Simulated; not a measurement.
## Single-point calculation, with input and output: YbCuSb

- system: YbCuSb (P6₃mc, 6 atoms in the cell)
- method: DFT, PBE, plane waves, PAW, no spin polarisation

The structure derives from a Materials Project entry.

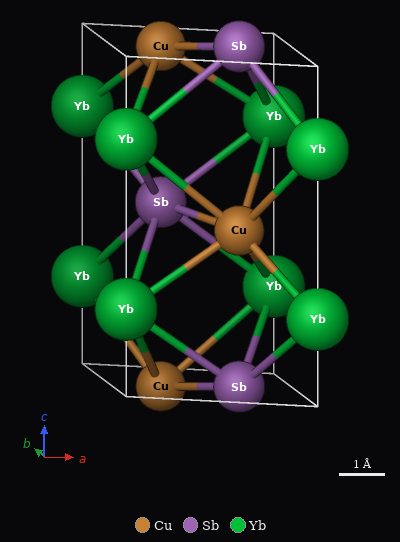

Fig. 1: The input geometry (ball-and-stick view of the cell of the calculation, seen slightly off an axis).

## Summary

```csv
quantity,value
outcome,converged
space group (tolerance 0.01 Å),P6₃mc (186)
electrons treated,116
free energy,−53813.2257 eV
Fermi energy,13.555 eV
gap on the k-point mesh,none (metallic)
pressure,0.02 GPa
largest force (length of the vector),0.004 eV/Å
hardware,"8 threads of Arm Neoverse V1, 24 GiB of memory available, shared host"
wall time,30 s (CPU time 3.7 min)
peak memory,1.4 GiB
```

## Remarks

Settings chosen away from the usual ones: scf.lower_state_search set to light; crystal.symmetry set to {"detect": false}.

## The input
```yaml
crystal:
  lattice:
    - [4.4872581031, -2.9e-09, 0.0]
    - [-2.243629049, 3.886079512, 0.0]
    - [0.0, 0.0, 7.716795927]
  atoms:
    - { symbol: Cu, position: [0.6666666667, 0.3333333333, 0.4756769045] }
    - { symbol: Cu, position: [0.3333333333, 0.6666666667, 0.9756769045] }
    - { symbol: Sb, position: [0.3333333333, 0.6666666667, 0.5166222076] }
    - { symbol: Sb, position: [0.6666666667, 0.3333333333, 0.0166222076] }
    - { symbol: Yb, position: [0.0, 0.0, 0.2567008878] }
    - { symbol: Yb, position: [0.0, 0.0, 0.7567008878] }
  symmetry: { detect: false }
basis:
  ecutwfc: 420
kpoints:
  mp_grid: { grid: [9, 9, 4] }
hamiltonian:
  xc: pbe
scf:
  occupations: { method: gaussian, width: 0.05 }
  lower_state_search: light
output:
  forces: true
  eigenvalues: true
  stress: true
```

Command:
```bash
dft run input.yaml --threads 8 --pin off --max-ram 14336MiB --backend cpu --events-out ev --progress --plain --runs-dir out
```

## What the program printed
```
Engine: dft, aarch64-unknown-linux-gnu
Pseudopotentials: kind: paw
Pseudopotential: Cu, paw, valence charge 19, recommended cutoff 420 eV (normal), Cu.paw
Pseudopotential: Sb, paw, valence charge 15, recommended cutoff 420 eV (normal), Sb.paw
Pseudopotential: Yb, paw, valence charge 24, recommended cutoff 420 eV (normal), Yb.paw
Functional definition: PBE
  parameter kappa = 0.804
  parameter beta = 0.06672455060314922
  exchange = pbe_x(kappa = kappa, mu = beta*pi^2/3)
  correlation = pbe_c(beta = beta)
Crystal: 6 atoms, lattice volume = 134.564 Å³
Basis set: ecut = 420 eV, 2623 PW (Γ), exchange–correlation on 60×60×108 points (8 copies of the dense FFT grid, shifted against one another)
Bands: 70, of which v1, the nominal top of the filled ones, is band 58 counted from 1 (57 counted from 0)
Symmetry: 1 space group operations
k-points: 163 of 324 (time reversal used)
Non-local potential: Cu, projectors of the file, l = 0: 3, l = 1: 2, l = 2: 3, l = 3: 1
Non-local potential: Sb, projectors of the file, l = 0: 2, l = 1: 2, l = 2: 2, l = 3: 2
Non-local potential: Yb, projectors of the file, l = 0: 3, l = 1: 2, l = 2: 2, l = 3: 3
PAW form: soft (Blöchl's): semilocal exchange-correlation on the pseudo side does not see the compensation charge
PAW one-centre angular grid: Cu, 590 points (default); XC on 64 Gauss nodes
PAW one-centre angular grid: Sb, 590 points (default); XC on 64 Gauss nodes
PAW one-centre angular grid: Yb, 590 points (default); XC on 64 Gauss nodes
Initial density: superposition of atomic densities (neutral atoms: chi_scale 0, normalization atom), corrected by the library's trained network
Initial wavefunctions: pseudopotential atomic-orbital guess
Functional: x = pbe(κ = 0.804, μ = 0.2195149727645171), c = pbe(β = 0.06672455060314922)
SCF iter   1: F=—  HF=-53813.261045 eV  |F-HF|=—  |Δ(HF+E_count)|=         —  Δρ=1.39e-2  dr2=2.39e-1  ethr=1.77e-3  ⟨swp⟩=5.7  Hψ=49273  notcnv=0  defer=69
preconditioner: auto → Kerker (q_TF=auto, 2.662 Å⁻¹)  [metal: Δε(μ)=0.039 eV  Ē_g=13.959 eV  σ=0.050 eV  W_gap=0.42  n_scr=36 (ndim 8)  ℏωp=31.4 eV  f_vac=0.000  D(μ)=1.62/eV (n_scr^D=2)]
SCF iter   2: F=—  HF=-53813.232995 eV  |F-HF|=—  |Δ(HF+E_count)|=   2.80e-2  Δρ=4.33e-3  dr2=2.95e-2  ethr=2.06e-4  ⟨swp⟩=2.7  Hψ=18264  notcnv=0  defer=826
preconditioner: auto → Resta (q_TF=auto, 2.662 Å⁻¹)  ε∞=6.1  [insulator: Δε(μ)=0.065 eV  Ē_g=13.912 eV  σ=0.050 eV  W_gap=0.62  n_scr=36 (ndim 8)  ℏωp=31.4 eV  f_vac=0.000  D(μ)=1.56/eV (n_scr^D=2)  ε∞_Penn≈6.1]
SCF iter   3: F=—  HF=-53813.226448 eV  |F-HF|=—  |Δ(HF+E_count)|=   6.55e-3  Δρ=1.63e-3  dr2=5.26e-3  ethr=2.54e-5  ⟨swp⟩=2.0  Hψ=17042  notcnv=0  defer=518
automatic band count: iteration 3 solves 68 bands in place of 70: the levels show a gap, and the empty bands left out lie too high to hold charge; the band table lists the bands solved (type scf.n_extra_bands for more)
SCF iter   4: F=—  HF=-53813.225539 eV  |F-HF|=—  |Δ(HF+E_count)|=   9.09e-4  Δρ=3.48e-4  dr2=1.04e-4  ethr=4.54e-6  ⟨swp⟩=2.0  Hψ=16560  notcnv=0  defer=518
SCF iter   5: F=—  HF=-53813.225761 eV  |F-HF|=—  |Δ(HF+E_count)|=   2.22e-4  Δρ=4.51e-4  dr2=1.70e-4  ethr=8.99e-8  ⟨swp⟩=2.9  Hψ=20589  notcnv=0  defer=518
SCF iter   6: F=—  HF=-53813.225713 eV  |F-HF|=—  |Δ(HF+E_count)|=   4.78e-5  Δρ=9.29e-5  dr2=1.21e-5  ethr=8.99e-8  ⟨swp⟩=2.1  Hψ=17990  notcnv=0  defer=518
SCF iter   7: F=—  HF=-53813.225720 eV  |F-HF|=—  |Δ(HF+E_count)|=   6.50e-6  Δρ=2.28e-5  dr2=7.51e-7  ethr=1.04e-8  ⟨swp⟩=2.1  Hψ=19983  notcnv=0  defer=518
SCF iter   8: F=-53813.225720 eV  HF=-53813.225720 eV  |F-HF|=2.70e-8  |Δ(HF+E_count)|=   2.78e-7  Δρ=7.40e-6  dr2=8.39e-8  ethr=8.62e-11  ⟨swp⟩=12.4  Hψ=70877  notcnv=0
SCF 1 converged in 8 iterations: F = -53813.225720 eV  dr2 = 8.39e-8
  greatest PAW one-centre occupation: 1.000 electrons in one spin orbital (limit 2), on the Cu atom at site 1 (counted from 0), in its partial waves of l = 0
```

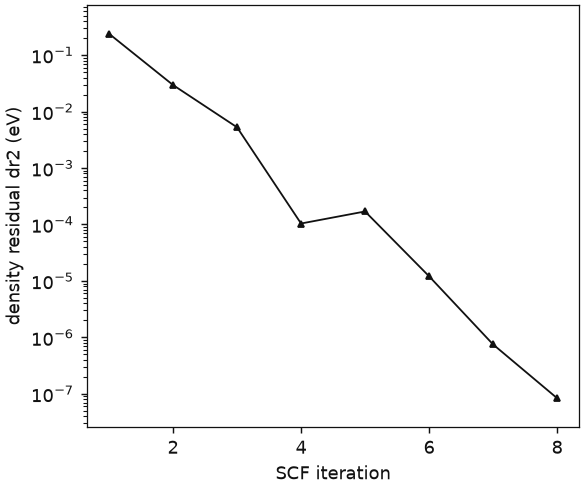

Fig. 2: Convergence of the self-consistent field: density residual dr2 against the SCF iteration. The residual falls almost steadily, with no more than small rises.

```
SCF converged after 8 iterations
Free energy (F): -53813.225720 eV
Harris-Foulkes:  -53813.225720 eV  (|F-HF|=2.70e-8)
Internal energy: -53813.223814 eV  (E = F + TS)
E sigma→0 (E₀):  -53813.224767 eV
Entropy (-TS):   -0.001906 eV (-0.318 meV/atom)
Fermi energy:    13.554842 eV
--- Per-component energies (eV) ---
  E_band       = -946.275056
  E_kinetic    = 1730.298360
  E_local      = -24241.094220  (includes V_loc(G=0)·N_el)
  E_nonlocal   = 2612.815928
  E_hartree    = 10731.845611
  E_xc         = -784.894350
  E_vxc        = -833.684118  (∫ρ·V_xc dr)
  E_paw        = -27194.894656  (= ΣΔE_a)
  E_vpaw       = -1678.292150  (= ΣTr[D̂ρ^β])
  E_aug_tail   = 0.000572  (compensation charges beyond the density's cutoff)
  E_ewald      = -16667.301059
  E_smearing   = -0.001906  (= −TS)
  E_closure    = -0.000000  (closes the sum)
  Σ components = -53813.225720   (vs F -53813.225720, Δ=0.00e0)
--- Forces (eV/Å), atoms counted from 1 ---
  atom   1  Cu    -0.00000013     0.00000009    -0.00176266
  atom   2  Cu     0.00000006    -0.00000006    -0.00176418
  atom   3  Sb    -0.00000031    -0.00000029    -0.00257565
  atom   4  Sb     0.00000027     0.00000031    -0.00258007
  atom   5  Yb    -0.00000010    -0.00000001     0.00434149
  atom   6  Yb    -0.00000004     0.00000010     0.00434725
  max |Σ_I F_I| component: 6.18e-6 eV/Å
--- Stress (GPa, compression-positive) ---
        0.025157       0.000001       0.000001
        0.000001       0.025156      -0.000000
        0.000001      -0.000000       0.013210
  P = ⅓ Tr σ = 0.0212 GPa (0.212 kbar)
--- Band table (eV; the first three rows and the last of 163) ---
  k-point 0: bands = ["-99.4516", "-99.4515", "-56.8689", "-56.8689", "-56.8689", "-56.8689", "-56.7613", "-56.7612", "-37.9186", "-37.9153", "-15.3515", "-15.3515", "-15.3501", "-15.3501", "-15.3256", "-15.3256", "-15.3256", "-15.3256", "-15.3148", "-15.3144", "-10.4410", "-10.3007", "-10.3007", "-10.2942", "-10.2851", "-10.2851", "2.4870", "3.5603", "8.3505", "9.2983", "9.2983", "9.5507", "9.5507", "10.1188", "10.2345", "10.2345", "10.3936", "10.3936", "10.5979", "12.3267", "12.3267", "12.6621", "12.9265", "12.9265", "13.1055", "13.2408", "13.2408", "13.2467", "13.2620", "13.2898", "13.2898", "13.3089", "13.3089", "13.3356", "13.3373", "13.7552", "14.1108", "14.1108", "14.1575", "14.4621", "14.6213", "14.7395", "14.7395", "15.8219", "15.8219", "17.2381", "17.2381", "17.9267"]
  k-point 1: bands = ["-99.4516", "-99.4515", "-56.8689", "-56.8689", "-56.8689", "-56.8689", "-56.7613", "-56.7612", "-37.9181", "-37.9157", "-15.3513", "-15.3513", "-15.3503", "-15.3503", "-15.3256", "-15.3256", "-15.3256", "-15.3256", "-15.3148", "-15.3145", "-10.4199", "-10.3161", "-10.2984", "-10.2984", "-10.2874", "-10.2874", "2.6141", "3.3607", "8.7179", "9.3352", "9.3352", "9.5136", "9.5136", "9.9904", "10.2549", "10.2549", "10.3664", "10.3664", "10.6983", "11.9995", "12.4318", "12.4318", "12.8726", "12.8726", "13.1280", "13.2476", "13.2477", "13.2477", "13.2530", "13.2921", "13.2921", "13.3210", "13.3210", "13.3359", "13.3371", "13.3770", "13.7968", "13.7968", "14.3364", "14.4935", "14.9210", "14.9210", "15.6747", "16.0741", "16.0741", "16.7830", "16.7830", "17.5656"]
  k-point 2: bands = ["-99.4516", "-99.4516", "-56.8689", "-56.8689", "-56.8689", "-56.8689", "-56.7613", "-56.7613", "-37.9169", "-37.9169", "-15.3509", "-15.3509", "-15.3509", "-15.3509", "-15.3256", "-15.3256", "-15.3256", "-15.3256", "-15.3146", "-15.3146", "-10.3684", "-10.3684", "-10.2929", "-10.2929", "-10.2929", "-10.2929", "2.9536", "2.9536", "9.4243", "9.4243", "9.4243", "9.4243", "9.4848", "9.4848", "10.3073", "10.3073", "10.3073", "10.3073", "11.0949", "11.0949", "12.6786", "12.6786", "12.6786", "12.6786", "13.1882", "13.1882", "13.2672", "13.2672", "13.2672", "13.2672", "13.2761", "13.2761", "13.3364", "13.3364", "13.4487", "13.4487", "13.4487", "13.4487", "14.5093", "14.5093", "15.4371", "15.4371", "15.4371", "15.4371", "16.7569", "16.7569", "17.8064", "17.8064"]
  k-point 162: bands = ["-99.4516", "-99.4515", "-56.8689", "-56.8689", "-56.8689", "-56.8689", "-56.7613", "-56.7613", "-37.9175", "-37.9152", "-15.3518", "-15.3511", "-15.3484", "-15.3481", "-15.3276", "-15.3270", "-15.3259", "-15.3251", "-15.3126", "-15.3124", "-10.4042", "-10.3440", "-10.3267", "-10.3130", "-10.3060", "-10.2980", "3.6488", "3.8457", "8.0135", "8.4704", "9.6293", "9.7173", "9.8823", "9.9122", "10.2598", "10.2768", "10.3199", "10.3468", "10.4431", "10.4894", "11.0306", "11.1175", "11.3753", "12.1599", "13.2179", "13.2414", "13.2441", "13.2583", "13.2733", "13.2798", "13.2862", "13.2947", "13.2965", "13.3033", "13.3171", "13.3248", "13.3320", "13.3519", "14.0381", "14.2326", "15.5668", "16.1195", "16.5806", "17.1229", "17.4212", "17.7214", "17.9247", "18.6506"]
```

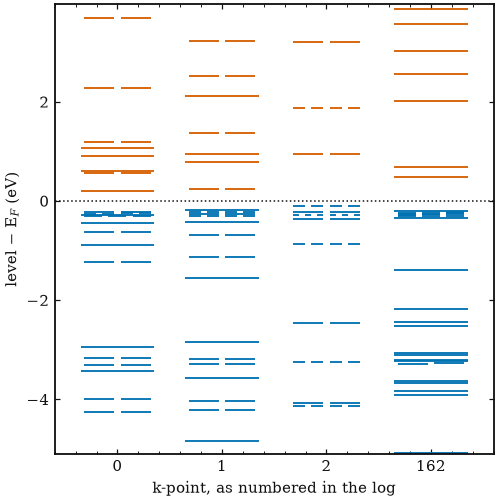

Fig. 3: Kohn–Sham levels near the Fermi level (dotted) at the few k-points that the log prints; levels within 0.02 eV of each other stand side by side. The system is metallic on the full mesh.
